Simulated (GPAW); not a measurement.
# A spectrum of AlN on a coarse and a fine mesh

AlN (space group F4̄3m, No. 216), with a = 4.368 Å. Two runs with PBE in GPAW differ in the mesh of k-points alone. The plot shows ε₂, with Lorentzian lines of 0.24 eV full width.

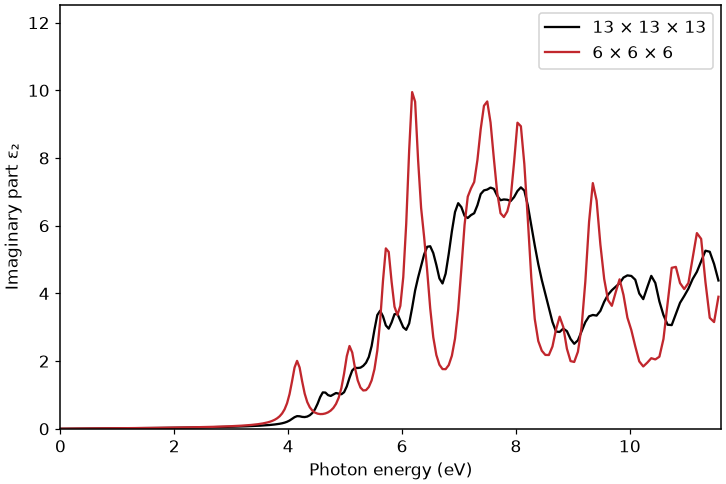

The two curves differ by up to 64 % of the tallest peak. The coarse mesh has peaks at 4.2, 5.1, 5.7 and 6.2 eV where the fine one gives less than two thirds of the height. With few points each transition shows as a line of its own, so such peaks belong largely to the sampling, not to the crystal. The finer curve still shows ripples too, so it isn't settled either. The dielectric constant ε∞ is less sensitive: 4.47 on the coarse mesh and 4.36 on the fine one.

AlN normally takes another structure (P6₃mc).

Values given without a source come from calculations.

Measured cost of this study's runs, whether or not they are used above (GPAW, PBE, AlN, 2 atoms, cutoff 550 eV), all on 1 thread of Arm Neoverse V2, shared host:

| run | k-mesh | local-field cutoff | wall time |
| --- | --- | --- | --- |
| SCF | 9×9×9 | – | 4.1 s |
| states at fixed density | 6×6×6 | – | 4.2 s |
| dielectric function | 6×6×6 | 70 eV | 1.8 s |
| states at fixed density | 13×13×13 | – | 18 s |
| dielectric function | 13×13×13 | 70 eV | 3.2 s |

Each time is that of one step. Some steps read the files of earlier runs, which need not all be listed here.
